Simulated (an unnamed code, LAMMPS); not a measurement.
# Settings and their price: liquid mixture of hexane and H2O at 300 K (232 atoms)

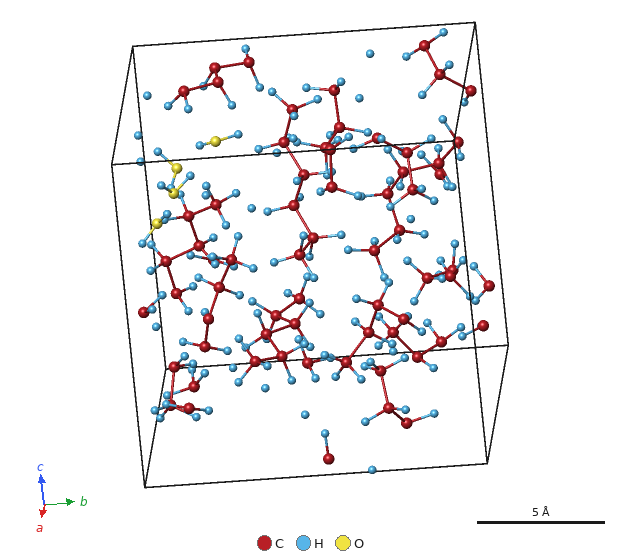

The cell (carbon red, hydrogen blue, oxygen yellow). Bonds to atoms that aren't drawn are left out. Some periodic images of atoms are drawn too.

Density of this cell: 0.676 g/cm³. The cell holds 232 atoms: 66 C, 162 H and 4 O. Cell: a = 13.582 Å, b = 13.582 Å, c = 13.582 Å, α = 90.0°, β = 90.0°, γ = 90.0°. 11 hexane, 4 H2O placed at random, at 0.676 g/cm³; overlaps pushed apart, then 10 ps at 450 K with MMFF94 bonds, angles, torsions, charges and radii (Halgren, J. Comput. Chem. 17, 490 (1996)) in harmonic and 12-6 forms; SPC/E water (Berendsen, Grigera and Straatsma, J. Phys. Chem. 91, 6269 (1987)). Snapshot after 20 ps at 300 K and fixed volume.

Geometry: as in the input.

Reference run: Kohn-Sham DFT, PBE+D4, PAW (set soft_2), plane waves (unnamed code), cutoff 750 eV, Γ point, fixed occupations.

```
r.m.s. force component                           : 0.89 eV/Å
gap (highest filled to lowest empty level) : 5.197 eV
SCF cycles                                       : 9
time                                             : 14 s on 8 threads of Intel Xeon 6975P-C (Granite Rapids), shared host
```

Q: Estimate how much each variant changes the results, and its time and memory.
- support functions medium
- support functions low
- support functions high
- support functions medium, density matrix cut at 8 Å
- support functions medium, density matrix cut at 10 Å
- support functions medium, density matrix cut at 12 Å
- support functions medium, density matrix cut at 15 Å
- support functions medium, density matrix cut at 20 Å

Each row is set against the run with plane waves at 750 eV (Kohn-Sham DFT, PBE+D4, PAW (set soft_2), plane waves; r.m.s. force component 0.890 eV/Å). Energies are set beside the reference only for runs with its functional, potentials and electron count. Times are for 8 threads of Intel Xeon 6975P-C (Granite Rapids), shared host.

| run | Δ force, r.m.s. (meV/Å) | share of r.m.s. force (%) | Δ energy (meV/atom) | Δ gap (eV) | cycles | time | host memory (GiB) |
| --- | --- | --- | --- | --- | --- | --- | --- |
| reference | - | - | - | - | 9 | 14 s | 7.0 |
| support functions medium | 0.643 | 0.0722 | -0.352 | 2.0e-4 | 12 | 69 s | 7.0 |
| support functions low | 0.597 | 0.0671 | -0.352 | 0.0021 | 10 | 63 s | 6.8 |
| support functions high | 0.567 | 0.0638 | -0.365 | -1.0e-4 | 15 | 2.5 min | 12 |
| support functions medium, density matrix cut at 8 Å | 0.67 | 0.0753 | -0.352 | - | 12 | 59 s | 6.7 |
| support functions medium, density matrix cut at 10 Å | 0.67 | 0.0753 | -0.352 | - | 12 | 58 s | 6.7 |
| support functions medium, density matrix cut at 12 Å | 0.67 | 0.0753 | -0.352 | - | 12 | 59 s | 6.7 |
| support functions medium, density matrix cut at 15 Å | 0.67 | 0.0753 | -0.352 | - | 12 | 59 s | 6.7 |
| support functions medium, density matrix cut at 20 Å | 0.67 | 0.0753 | -0.352 | - | 12 | 58 s | 6.7 |

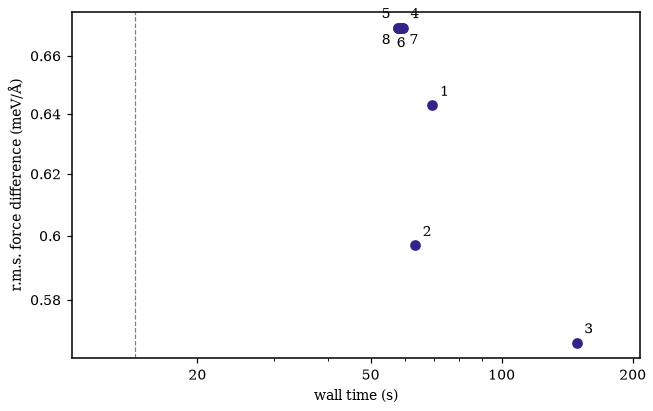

Force difference from the reference against wall time; the dashed line marks the reference's time. Points: 1 support functions medium; 2 support functions low; 3 support functions high; 4 support functions medium, density matrix cut at 8 Å; 5 support functions medium, density matrix cut at 10 Å; 6 support functions medium, density matrix cut at 12 Å; 7 support functions medium, density matrix cut at 15 Å; 8 support functions medium, density matrix cut at 20 Å.

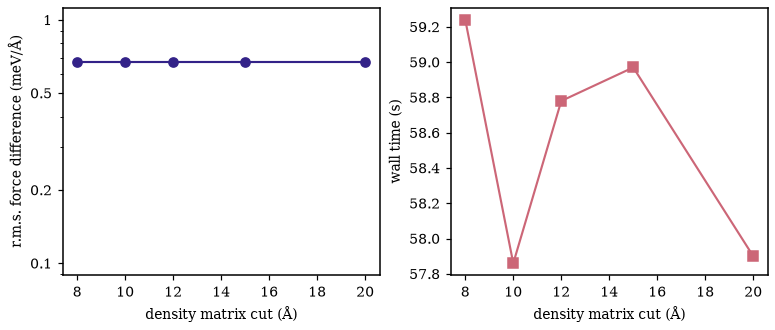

Force difference and time against the density matrix cut.

Among numerical settings the force difference runs from 0.57 meV/Å (support functions high) to 0.67 meV/Å (support functions medium, density matrix cut at 8 Å). At 232 atoms the fastest of the runs at a preset level, support functions low, takes 4.4 times the time of plane waves, in 10 SCF cycles against 9. Differences between support functions and plane waves include what basis error the plane-wave run still has. As the density matrix cut goes from 8 to 20 Å, the force difference goes from 0.67 to 0.67 meV/Å, and the time from 59 s to 58 s. 

[Logs are printed without paths, hosts, clocks, repeated set-up lines and the standing remarks that a program may print on its own settings, such as how far it seeks lower states.]

[Hosts, paths, dates, database ids (printed as entryN), source tags and the programs' standing remarks are cut or masked in the printed files.]

[The MMFF94 radii named for the starting cell were scaled by 0.96; in molecules described by MMFF94, hydrogen bound to N, O or S took a small fixed 12-6 site in their place.]
